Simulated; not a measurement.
**Li3Pt (I4/mmm): comparison of functionals at one structure, by script**

How far apart do the functionals lie for Li3Pt (I4/mmm) at one structure? Wanted for Li3Pt (I4/mmm): a comparison of functionals at one structure.

All numbers are computed with the Python package of the program. The levels of theory stand in the script.

**1. Starting point**

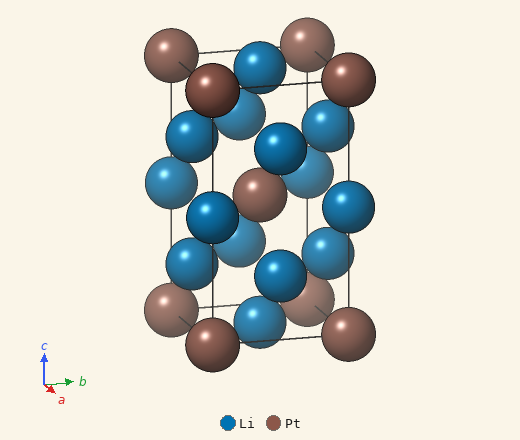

The structure that the script starts from, seen slightly off an axis (lithium blue, platinum brown). The cell is the conventional one. Atoms on cell faces are repeated.

The script reads POSCAR:

```text
Li3Pt
1.0
  -1.96427500    1.96427500    3.64029800
   1.96427500   -1.96427500    3.64029800
   1.96427500    1.96427500   -3.64029800
Li Pt
3 1
Direct
   0.75000000    0.25000000    0.50000000
   0.25000000    0.75000000    0.50000000
   0.50000000    0.50000000    0.00000000
   0.00000000    0.00000000    0.00000000
```

**2. Script**

Input file li3pt_xc.py:

```python
import dft as az
from ase.io import read
import pandas as pd

atoms = read("POSCAR", format="vasp")
system = az.Crystal.from_ase(atoms)

model = (
    system.calculation()
    .kpoints(mesh=(6, 6, 6), center="monkhorst-pack")
    .occupations("gaussian")
    .basis(31 * az.Ry)
    .scf(tolerance=1e-08, max_iterations=200)
    .forces()
    .stress()
)

rows = []
for value in ["pbesol", "blyp", "lda"]:
    data = model.functional(value).run().report
    rows.append((value, data["free_energy_ev"] / len(data["lattice"]["sites"]), data["n_iterations"], sum(data["stress_gpa"][i][i] for i in range(3)) / 3, max(abs(f) for row in data["forces_ev_ang"] for f in row), data["n_kpoints"]))

table = pd.DataFrame(rows, columns=["functional", "F/atom (eV)", "iterations", "P (GPa)", "max component (eV/A)", "k-points"])
print(table.round(5).to_string(index=False))
```

**3. The input behind the calls**

The engine receives this input (first run):

```yaml
crystal:
  lattice:
    - [-1.964275, 1.964275, 3.640298]
    - [1.964275, -1.964275, 3.640298]
    - [1.964275, 1.964275, -3.640298]
  atoms:
    - { symbol: Li, position: [0.7500000000000001, 0.24999999999999997, 0.5] }
    - { symbol: Li, position: [0.25, 0.75, 0.5] }
    - { symbol: Li, position: [0.5, 0.5, 0.0] }
    - { symbol: Pt, position: [0.0, 0.0, 0.0] }
basis:
  ecutwfc: 421.77648681281397
kpoints:
  mp_grid:
    grid: [6, 6, 6]
    shift: [0.5, 0.5, 0.5]
hamiltonian:
  xc: pbesol
scf:
  max_iter: 200
  convergence:
    dr2_threshold: 1.0e-08
  occupations:
    method: gaussian
output:
  forces: true
  stress: true
```

**4. Running it**

On the command line:

```sh
$ python li3pt_xc.py
```

Output:

```text
DeckWarning: output.stress: scf.convergence.dr2_threshold = 1e-8 eV is looser than the 4e-10 eV advised for a printed stress (1e-10 eV for each atom of the cell: 4). What an SCF threshold leaves in a stress goes as its square root, and in the free energy as the threshold itself, and one threshold admits the most on a small cell: of the crystals measured, under no hybrid functional and no lock of [...]
functional  F/atom (eV)  iterations  P (GPa)  max component (eV/A)  k-points
    pbesol  -3248.55126           7 -1.56619                   0.0        28
      blyp  -3291.59570           8  1.30004                   0.0        28
       lda  -3212.86044           7 -3.97478                   0.0        28
```

(Warnings from the package without file and line, shortened.)

Run time: 6.5 s. Hardware: 1 thread of Arm Neoverse V1, shared host; peak memory 0.48 GiB.

**5. Inputs of later runs**

The engine's inputs for the other runs:

Run 2, against run 1:

```diff
@@ -18 +18 @@
-  xc: pbesol
+  xc: blyp
```

Run 3, against run 1:

```diff
@@ -18 +18 @@
-  xc: pbesol
+  xc: lda
```

**6. The engine's runs**

The 3 runs, in the order started:

```csv
run,functional,energy (eV/atom),pressure (GPa),SCF cycles,CPU time (s)
1,pbesol,-3248.5513,-1.57,7,1.7
2,blyp,-3291.5957,1.30,8,1.8
3,lda,-3212.8604,-3.97,7,1.5
```

Energies are free energies F = E - TS of the smeared occupations. Totals hang on method, basis and potentials, so only like runs compare.

**7. What came out**

```
             quantity                         value
        runs compared                             3
pressure at this cell  -4.0 (lda) to 1.3 GPa (blyp)
```

From lowest to highest: LDA (-4.0 GPa), PBEsol (-1.6 GPa) and BLYP (1.3 GPa). At a fixed cell a lower pressure usually means a smaller equilibrium volume, so LDA prefers the smallest cell and BLYP the largest. Notes:
- For a metal this k-point mesh is coarse: on a finer one energies can move by several to tens of meV an atom and pressures by half a GPa or more, differences at one mesh by less.
- Forces vanish by symmetry here and test nothing.
- Pressure is positive in compression.
- Spin-orbit coupling, which matters for elements this heavy, is left out.
- The structure comes from a database of computed cells and needn't be a stable or known phase.
- Total energies of different functionals can't be compared; pressures, moments and gaps at this one structure can.
